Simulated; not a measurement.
# Preparing HfO2 (P2_1/c) as a host crystal, part 2 of 2

Aim: the runs on the perfect crystal HfO2 (P2_1/c) that a defect calculation needs first.

Plane-wave PAW DFT, PBEsol; relaxation of the host's cell and atoms; PAW set soft_1 (the session's first sound run).

So far. Step 3 (Dielectric tensors of the host): The principal values of the electronic dielectric tensor are 4.69, 5.07 and 5.10. The principal values of the static dielectric tensor are 14.94, 18.84 and 20.97.

### 4. Defect free supercell relaxed in its symmetry

This cell, the one that will hold the defects, is built from the relaxed host. Its coarser k-points can move the atoms a little, so it is relaxed from the symmetric sites, as the reference for the test of stability.

This step: plane-wave PAW DFT, PBEsol; relaxation of the defect-free supercell in its symmetry; PAW set soft_1.

System of this step: HfO2 (P2_1/c). The cell holds 96 atoms: 32 Hf and 64 O. Its edges and angles: a = 10.192 Å, b = 10.355 Å, c = 10.542 Å, α = 90.0°, β = 99.6°, γ = 90.0°.

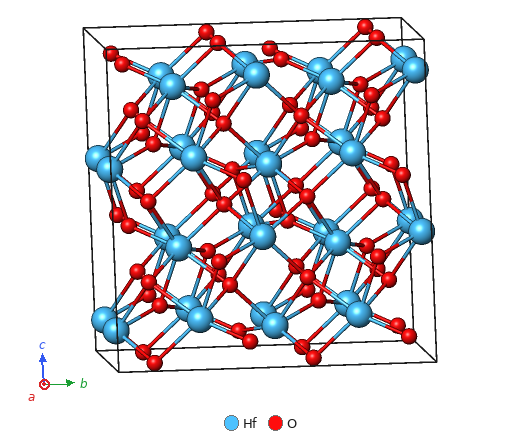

The cell of this step (hafnium blue, oxygen red).

Input file pristine.symmetric/input.yaml:

```yaml
crystal:
  lattice:
    - [10.1921241429, 0.0, -0.0032967114]
    - [0.0, 10.3550610872, 0.0]
    - [-1.7563542387, 0.0, 10.3946742571]
  atoms:
    - { symbol: Hf, position: [0.1385773138, 0.228511038, 0.3540935296] }
    - { symbol: Hf, position: [0.3614226862, 0.478511038, 0.3959064704] }
    - { symbol: Hf, position: [0.3614226862, 0.271488962, 0.1459064704] }
    - { symbol: Hf, position: [0.1385773138, 0.021488962, 0.1040935296] }
    - { symbol: O, position: [0.2235658705, 0.3708982996, 0.4900109196] }
    - { symbol: O, position: [0.2764341295, 0.1208982996, 0.2599890804] }
    - { symbol: O, position: [0.2764341295, 0.1291017004, 0.0099890804] }
    - { symbol: O, position: [0.2235658705, 0.3791017004, 0.2400109196] }
    - { symbol: O, position: [0.0356475312, 0.1687329528, 0.1703912172] }
    - { symbol: O, position: [0.4643524688, 0.4187329528, 0.0796087828] }
    - { symbol: O, position: [0.4643524688, 0.3312670472, 0.3296087828] }
    - { symbol: O, position: [0.0356475312, 0.0812670472, 0.4203912172] }
    - { symbol: Hf, position: [0.1385773138, 0.228511038, 0.8540935297] }
    - { symbol: Hf, position: [0.3614226862, 0.478511038, 0.8959064704] }
    - { symbol: Hf, position: [0.3614226862, 0.271488962, 0.6459064704] }
    - { symbol: Hf, position: [0.1385773138, 0.021488962, 0.6040935296] }
    - { symbol: O, position: [0.2235658705, 0.3708982996, 0.9900109196] }
    - { symbol: O, position: [0.2764341295, 0.1208982996, 0.7599890804] }
    - { symbol: O, position: [0.2764341295, 0.1291017004, 0.5099890804] }
    - { symbol: O, position: [0.2235658705, 0.3791017004, 0.7400109196] }
    - { symbol: O, position: [0.0356475312, 0.1687329528, 0.6703912171] }
    - { symbol: O, position: [0.4643524688, 0.4187329528, 0.5796087829] }
    - { symbol: O, position: [0.4643524688, 0.3312670472, 0.8296087829] }
    - { symbol: O, position: [0.0356475312, 0.0812670472, 0.9203912172] }
    - { symbol: Hf, position: [0.1385773138, 0.728511038, 0.3540935296] }
    - { symbol: Hf, position: [0.3614226862, 0.978511038, 0.3959064704] }
    - { symbol: Hf, position: [0.3614226862, 0.771488962, 0.1459064704] }
    - { symbol: Hf, position: [0.1385773138, 0.521488962, 0.1040935296] }
    - { symbol: O, position: [0.2235658705, 0.8708982996, 0.4900109196] }
    - { symbol: O, position: [0.2764341295, 0.6208982996, 0.2599890804] }
[... 60 atom lines left out ...]
    - { symbol: O, position: [0.7764341295, 0.6291017004, 0.5099890804] }
    - { symbol: O, position: [0.7235658705, 0.8791017004, 0.7400109196] }
    - { symbol: O, position: [0.5356475312, 0.6687329528, 0.6703912171] }
    - { symbol: O, position: [0.9643524688, 0.9187329528, 0.5796087829] }
    - { symbol: O, position: [0.9643524688, 0.8312670472, 0.8296087829] }
    - { symbol: O, position: [0.5356475312, 0.5812670472, 0.9203912172] }
basis:
  ecutwfc: 420
  xc_grid: 2
hamiltonian:
  xc: pbesol
  pseudopotentials: { kind: paw, paw: { folder: soft_1 }, xc_functional: pbe }
kpoints:
  mp_grid: { grid: [1, 1, 1] }
scf:
  occupations: { method: fermi_dirac, width: 0.01 }
  max_iter: 100
  lower_state_search: "off"
output:
  forces: true
relax:
  f_tol: 0.015
  max_steps: 60
  escape_saddle: false
checkpoint:
  write: "../pristine.symmetric.run"
  compress: false
  write_wavefunctions: false
  write_every: 100000
```

Run with:

```
$ dft run input.yaml --threads 32 --pin off --max-ram 84787MiB --backend cuda --events-out ev --progress --plain --runs-dir out --max-vram 78GiB
```

Numbers of over 12 decimals in the logs are rounded to 6 here.

The log of the run:

```text
[...]
device memory: the entry about to start is reckoned to put 4.2 GiB on a device that reports 174.2 GiB free (of which the cap on the GPU budget leaves the run 78.0 GiB)
GPU FFT provider: cuFFT
GPU libraries: cuBLAS 13.8.1, cuFFT 12.4.0, cuSOLVER 12.3.2
GPU matrix products: emulated (plane waves: as basis.precision tells), large ones in fixed point in workspaces of 1.00 GiB
Crystal: 96 atoms, lattice volume = 1096.995 Å³
Basis set: ecut = 420 eV, 21487 PW (Γ), exchange–correlation on 144×144×144 points (8 copies of the dense FFT grid, shifted against one another)
Bands: 730, of which v1, the nominal top of the filled ones, is band 608 counted from 1 (607 counted from 0)
Symmetry: 32 space group operations
[...]
k-points: 1
[...]
GPU buffer pool allocated for 373248 grid points (all kernels)
GPU transforms: local potential and band sums: pruned to the plane-wave sphere, on 72×72×72
[...]
SCF iter   1: F=—  HF=-535257.853435 eV  |Δ(HF+E_count)|=         —  Δρ=9.32e-2  dr2=7.78e1  Hψ=2163
[...]
SCF iter  10: F=-535233.778017 eV  HF=-535233.778016 eV  |Δ(HF+E_count)|=   1.08e-5  Δρ=1.34e-5  dr2=2.13e-6  Hψ=3176
SCF 1 converged in 10 iterations: F = -535233.778017 eV  dr2 = 2.13e-6
[...]
relax step   1: F+E_penalty+E_count = -535233.77801725 eV  Δ(F+E_penalty+E_count) = +0.000e0 eV  max|allowed force component| = 1.112e-2 eV/Å  Δτ_max = 0.0000 Å  (10 SCF iters, dr2 threshold 5.63e-6 eV, accepted)
[...]
SCF iter   4: F=-535233.778018 eV  HF=-535233.778018 eV  |Δ(HF+E_count)|=   1.71e-7  Δρ=1.51e-6  dr2=2.34e-8  Hψ=3116
SCF 2 converged in 4 iterations: F = -535233.778018 eV  dr2 = 2.34e-8
relax step   2: F+E_penalty+E_count = -535233.77801802 eV  Δ(F+E_penalty+E_count) = -7.732e-7 eV  max|allowed force component| = 1.111e-2 eV/Å  Δτ_max = 0.0000 Å  (4 SCF iters, accepted)
SCF converged after 4 iterations
Free energy (F): -535233.778018 eV
[...]
Internal energy: -535233.778018 eV  (E = F + TS)
E sigma→0 (E₀):  -535233.778018 eV
Fermi energy:    14.982627 eV
[...]
--- Forces (eV/Å), atoms counted from 1 ---
  atom   1  Hf    -0.01021601    -0.00855105    -0.00834951
  atom   2  Hf     0.01021601    -0.00855105     0.00834951
  atom   3  Hf     0.01021601     0.00855105     0.00834951
  atom   4  Hf    -0.01021601     0.00855105    -0.00834951
  atom   5  O     -0.00879871    -0.00194011    -0.00145439
  atom   6  O      0.00879871    -0.00194011     0.00145439
  [... 90 more lines of this table ...]
  max |Σ_I F_I| component: 2.43e-17 eV/Å
--- Relaxed structure (2 steps of the walk, 2 accepted, 0 SCFs on fresh bases) ---
  F+E_penalty+E_count = -535233.77801802 eV   max|allowed force component| = 1.111e-2 eV/Å
  atoms:
    - { symbol: Hf, position: [0.138577, 0.228511, 0.354094] }
    - { symbol: Hf, position: [0.361423, 0.478511, 0.395906] }
    - { symbol: Hf, position: [0.361423, 0.271489, 0.145906] }
    - { symbol: Hf, position: [0.138577, 0.021489, 0.104094] }
    - { symbol: O, position: [0.223566, 0.370898, 0.490011] }
    - { symbol: O, position: [0.2764341295, 0.120898, 0.2599890804] }
  [... 90 more lines of this table ...]
```

The job ended after 2.3 s (1 × NVIDIA GB200 with 32 threads of Arm Neoverse V2, shared host; peak memory 1 GiB).

Hardly anything moved in the relaxation; the energy changed by under 0.2 meV an atom.

### 5. Defect free supercell relaxed from displaced atoms

This step: plane-wave PAW DFT, PBEsol; relaxation of the defect-free supercell from random displacements, a test of the host's stability; PAW set soft_1.

pristine.rattled/input.yaml, as its differences from pristine.symmetric/input.yaml of step 4:

```diff
@@ -59,6 +59,6 @@
   f_tol: 0.015
-  max_steps: 60
-  escape_saddle: false
+  max_steps: 120
+  random_displacement: { amplitude: 0.06, seed: 7775 }
 checkpoint:
-  write: "../pristine.symmetric.run"
+  write: "../pristine.rattled.run"
   compress: false
```

The log of the run:

```text
[...]
Crystal: 96 atoms, lattice volume = 1096.995 Å³
Basis set: ecut = 420 eV, 21487 PW (Γ), exchange–correlation on 144×144×144 points (8 copies of the dense FFT grid, shifted against one another)
Bands: 730, of which v1, the nominal top of the filled ones, is band 608 counted from 1 (607 counted from 0)
Symmetry: 1 space group operations
k-points: 1
[...]
SCF iter   1: F=—  HF=-535255.501718 eV  |Δ(HF+E_count)|=         —  Δρ=9.35e-2  dr2=7.89e1  Hψ=2164
[...]
SCF iter   2: F=—  HF=-535237.327200 eV  |Δ(HF+E_count)|=    1.82e1  Δρ=4.19e-2  dr2=1.82e1  Hψ=1421
[...]
SCF iter  11: F=-535231.014366 eV  HF=-535231.014367 eV  |Δ(HF+E_count)|=   5.16e-6  Δρ=1.53e-5  dr2=2.28e-6  Hψ=3388
SCF 1 converged in 11 iterations: F = -535231.014366 eV  dr2 = 2.28e-6
[...]
relax step   1: F+E_penalty+E_count = -535231.01436631 eV  Δ(F+E_penalty+E_count) = +0.000e0 eV  max|allowed force component| = 2.531e0 eV/Å  Δτ_max = 0.0000 Å  (11 SCF iters, dr2 threshold 5.63e-6 eV, accepted)
[...]
relax step   2: F+E_penalty+E_count = -535232.93310027 eV  Δ(F+E_penalty+E_count) = -1.919e0 eV  max|allowed force component| = 1.155e0 eV/Å  Δτ_max = 0.1316 Å  (7 SCF iters, dr2 threshold 1.00e-4 eV, accepted)
relax step   3: F+E_penalty+E_count = -535233.77636926 eV  Δ(F+E_penalty+E_count) = -8.433e-1 eV  max|allowed force component| = 4.072e-2 eV/Å  Δτ_max = 0.0862 Å  (6 SCF iters, dr2 threshold 8.34e-5 eV, accepted)
relax step   4: F+E_penalty+E_count = -535233.77640764 eV  Δ(F+E_penalty+E_count) = -3.837e-5 eV  max|allowed force component| = 4.031e-2 eV/Å  Δτ_max = 0.0000 Å  (6 SCF iters, accepted)
[...]
SCF iter   1: F=—  HF=-535233.770583 eV  |Δ(HF+E_count)|=         —  Δρ=6.01e-4  dr2=2.10e-3  Hψ=1322
[...]
SCF iter   2: F=—  HF=-535233.770230 eV  |Δ(HF+E_count)|=   3.54e-4  Δρ=3.12e-4  dr2=5.33e-4  Hψ=840
[...]
SCF iter   7: F=-535233.778671 eV  HF=-535233.778671 eV  |Δ(HF+E_count)|=   1.02e-7  Δρ=1.48e-6  dr2=2.26e-8  Hψ=3098
SCF 5 converged in 7 iterations: F = -535233.778671 eV  dr2 = 2.26e-8
relax step   5: F+E_penalty+E_count = -535233.77867060 eV  Δ(F+E_penalty+E_count) = -2.263e-3 eV  max|allowed force component| = 2.851e-3 eV/Å  Δτ_max = 0.0119 Å  (7 SCF iters, accepted)
SCF converged after 7 iterations
Free energy (F): -535233.778671 eV
[...]
Internal energy: -535233.778671 eV  (E = F + TS)
E sigma→0 (E₀):  -535233.778671 eV
Fermi energy:    14.981622 eV
[...]
--- Forces (eV/Å), atoms counted from 1 ---
  atom   1  Hf     0.00027591    -0.00227039    -0.00000605
  atom   2  Hf     0.00089007    -0.00228647     0.00075677
  atom   3  Hf    -0.00004573    -0.00254312     0.00034489
  atom   4  Hf     0.00011505     0.00069167    -0.00122415
  atom   5  O     -0.00025277     0.00081527     0.00007221
  atom   6  O     -0.00112521    -0.00022348    -0.00019864
  [... 90 more lines of this table ...]
  max |Σ_I F_I| component: 8.75e-5 eV/Å
--- Relaxed structure (5 steps of the walk, 5 accepted, 0 SCFs on fresh bases) ---
  F+E_penalty+E_count = -535233.77867060 eV   max|allowed force component| = 2.851e-3 eV/Å
  atoms:
    - { symbol: Hf, position: [0.138843, 0.228221, 0.353825] }
    - { symbol: Hf, position: [0.361714, 0.478213, 0.395670] }
    - { symbol: Hf, position: [0.361715, 0.271362, 0.145678] }
    - { symbol: Hf, position: [0.138846, 0.021357, 0.103839] }
    - { symbol: O, position: [0.223759, 0.370679, 0.489718] }
    - { symbol: O, position: [0.276812, 0.120683, 0.259789] }
  [... 90 more lines of this table ...]
```

Elapsed: 5.4 s, on 1 × NVIDIA GB200 with 32 threads; peak memory 1 GiB.

Relaxation path:

```csv
step,energy less that of the first step (eV),largest force component (eV/Å)
1,0.0000,2.5309
2,-1.9187,1.1554
3,-2.7620,0.0407
4,-2.7620,0.0403
5,-2.7643,0.0029
```

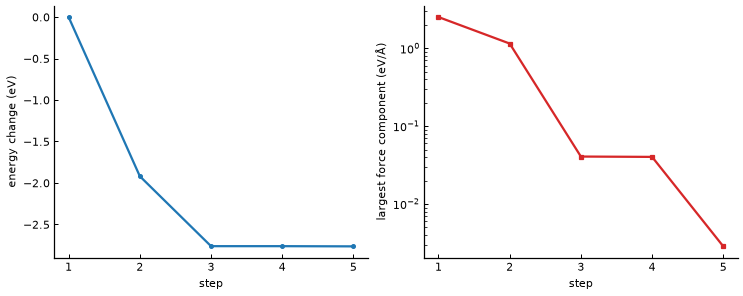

Energy and largest force along the relaxation.

The relaxation ends 29 meV an atom lower than the displaced start, with a largest force component of 0.0029 eV/Å.

### 6. Host on a dense mesh

This step: plane-wave PAW DFT, PBEsol; single point of the defect-free host, a test of the k-point sampling; PAW set soft_1.

System of this step: HfO2 (P2_1/c). The structure is monoclinic, space group P2_1/c (No. 14). Conventional cell: a = 5.096 Å, b = 5.178 Å, c = 5.271 Å, α = 90.00°, β = 99.61°, γ = 90.00°. Nearest to Hf lie 7 O at 2.04 to 2.23 Å. O has 4 Hf at 2.14 to 2.23 Å nearest. Nearest to O lie 3 Hf at 2.04 to 2.13 Å. Farther neighbours and most contacts between anions are not listed.

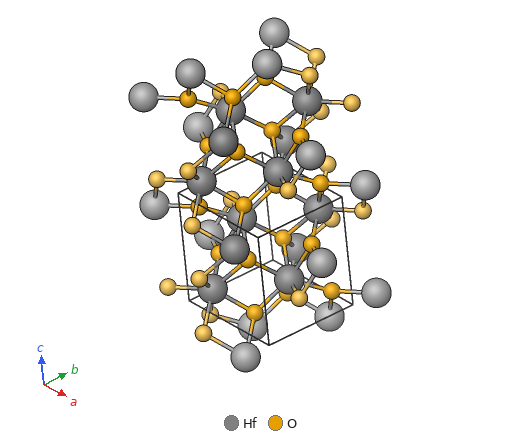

The cell of this step (hafnium grey, oxygen orange). 1×1×2 cells are drawn. Some periodic images of atoms are drawn too.

Input file dense/input.yaml:

```yaml
crystal:
  lattice:
    - [5.0960620715, 0.0, -0.0016483557]
    - [0.0, 5.1775305436, 0.0]
    - [-0.8781771194, 0.0, 5.1973371285]
  atoms:
    - { symbol: Hf, position: [0.2771546276, 0.4570220761, 0.7081870593] }
    - { symbol: Hf, position: [0.7228453724, 0.9570220761, 0.7918129407] }
    - { symbol: Hf, position: [0.7228453724, 0.5429779239, 0.2918129407] }
    - { symbol: Hf, position: [0.2771546276, 0.0429779239, 0.2081870593] }
    - { symbol: O, position: [0.447131741, 0.7417965992, 0.9800218393] }
    - { symbol: O, position: [0.552868259, 0.2417965992, 0.5199781607] }
    - { symbol: O, position: [0.552868259, 0.2582034008, 0.0199781607] }
    - { symbol: O, position: [0.447131741, 0.7582034008, 0.4800218393] }
    - { symbol: O, position: [0.0712950624, 0.3374659056, 0.3407824343] }
    - { symbol: O, position: [0.9287049376, 0.8374659056, 0.1592175657] }
    - { symbol: O, position: [0.9287049376, 0.6625340944, 0.6592175657] }
    - { symbol: O, position: [0.0712950624, 0.1625340944, 0.8407824343] }
basis:
  ecutwfc: 420
  xc_grid: 2
hamiltonian:
  xc: pbesol
  pseudopotentials: { kind: paw, paw: { folder: soft_1 }, xc_functional: pbe }
kpoints:
  mp_grid: { grid: [6, 6, 6] }
scf:
  occupations: { method: fermi_dirac, width: 0.01 }
  max_iter: 100
  lower_state_search: "off"
checkpoint:
  write: "../dense.run"
  compress: false
  write_wavefunctions: false
  write_every: 100000
```

Run with:

```
$ dft run input.yaml --threads 32 --pin off --max-ram 84787MiB --backend cpu --events-out ev --progress --plain --runs-dir out
```

The log of the run:

```text
[...]
Crystal: 12 atoms, lattice volume = 137.124 Å³
Basis set: ecut = 420 eV, 2689 PW (Γ), exchange–correlation on 72×72×72 points (8 copies of the dense FFT grid, shifted against one another)
Bands: 88, of which v1, the nominal top of the filled ones, is band 76 counted from 1 (75 counted from 0)
Symmetry: 4 space group operations
[...]
k-points: 80 of 216
[...]
SCF iter   1: F=—  HF=-66907.278389 eV  |Δ(HF+E_count)|=         —  Δρ=9.33e-2  dr2=9.75e0  Hψ=21651
[...]
SCF iter  11: F=-66904.260422 eV  HF=-66904.260422 eV  |Δ(HF+E_count)|=   1.74e-7  Δρ=3.92e-6  dr2=2.10e-8  Hψ=20239
SCF 1 converged in 11 iterations: F = -66904.260422 eV  dr2 = 2.10e-8
[...]
SCF converged after 11 iterations
Free energy (F): -66904.260422 eV
[...]
Internal energy: -66904.260422 eV  (E = F + TS)
E sigma→0 (E₀):  -66904.260422 eV
Fermi energy:    14.981108 eV
[...]
```

Wall time 3.9 s (32 threads); peak memory 1.9 GiB; 80 s of CPU time.

### 7. Defect free supercell at the zone centre

System of this step: HfO2 (P2_1/c). The cell holds 96 atoms: 32 Hf and 64 O. Cell: a = 10.192 Å, b = 10.355 Å, c = 10.542 Å, α = 90.0°, β = 99.6°, γ = 90.0°.

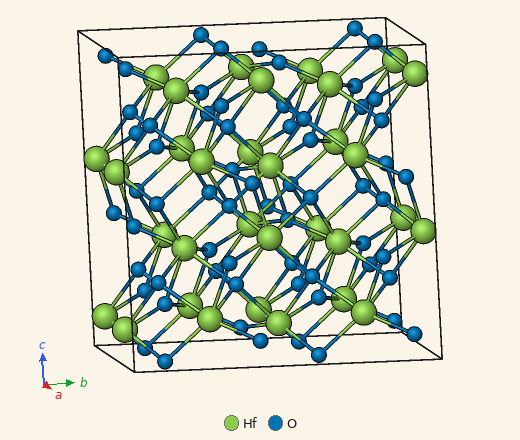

The cell of this step (hafnium green, oxygen blue).

pristine.sampling_gamma/input.yaml, as its differences from pristine.rattled/input.yaml of step 5:

```diff
@@ -55,10 +55,4 @@
   lower_state_search: "off"
-output:
-  forces: true
-relax:
-  f_tol: 0.015
-  max_steps: 120
-  random_displacement: { amplitude: 0.06, seed: 7775 }
 checkpoint:
-  write: "../pristine.rattled.run"
+  write: "../pristine.sampling_gamma.run"
   compress: false
```

Run with:

```
$ dft run input.yaml --threads 32 --pin off --max-ram 84787MiB --backend cuda --events-out ev --progress --plain --runs-dir out --max-vram 78GiB
```

The log of the run:

```text
[...]
GPU FFT provider: cuFFT
GPU libraries: cuBLAS 13.8.1, cuFFT 12.4.0, cuSOLVER 12.3.2
[...]
Crystal: 96 atoms, lattice volume = 1096.995 Å³
Basis set: ecut = 420 eV, 21487 PW (Γ), exchange–correlation on 144×144×144 points (8 copies of the dense FFT grid, shifted against one another)
Bands: 704, of which v1, the nominal top of the filled ones, is band 608 counted from 1 (607 counted from 0)
Symmetry: 32 space group operations
[...]
k-points: 1
[...]
GPU buffer pool allocated for 373248 grid points (all kernels)
[...]
SCF iter   1: F=—  HF=-535257.859317 eV  |Δ(HF+E_count)|=         —  Δρ=9.32e-2  dr2=7.78e1  Hψ=2137
[...]
SCF iter  12: F=-535233.778018 eV  HF=-535233.778018 eV  |Δ(HF+E_count)|=   1.15e-7  Δρ=1.51e-6  dr2=1.78e-8  Hψ=2002
SCF 1 converged in 12 iterations: F = -535233.778018 eV  dr2 = 1.78e-8
[...]
SCF converged after 12 iterations
Free energy (F): -535233.778018 eV
[...]
Internal energy: -535233.778018 eV  (E = F + TS)
E sigma→0 (E₀):  -535233.778018 eV
Fermi energy:    14.982631 eV
[...]
```

The job ended after 2 s (1 × NVIDIA GB200 with 32 threads; peak memory 1.1 GiB; 3.6 s of CPU time).

### 8. Outcome

```
primitive cell vectors, lengths                                      : 5.096, 5.178, 5.271 Å
electronic dielectric constant                                       : principal values (4.69, 5.07, 5.10)
static dielectric constant                                           : principal values (14.94, 18.84, 20.97)
gap on the k-mesh of the response run (PBEsol)                       : 4.03 eV
supercell relaxed in its symmetry less the displaced and relaxed one : 0.001 eV
energy an atom at the zone centre alone less that on the dense mesh  : 0.003 eV
```

Step 5: The energy fell by 2.764 eV from the randomly displaced start; the atoms end within 0.005 Å of the sites as typed, once the mean shift is taken out. The displaced cell ends within 0.01 eV of the symmetric one relaxed in its symmetry, so no lower structure shows in this supercell. The k-mesh can miss the band edges, so this gap is an upper bound at this level. All at zero temperature.

[Logs are printed without paths, hosts, clocks, repeated set-up lines and the standing remarks that a program may print on its own settings, such as how far it seeks lower states.]

[Hosts, paths, dates, database ids (printed as entryN), source tags and the programs' standing remarks are cut or masked in the printed files.]

[Runs of the host that timed out are not shown.]

[For some hosts the program warned that the k-mesh of the response run may be too coarse for force constants and the static dielectric constant; such warnings are not always shown.]
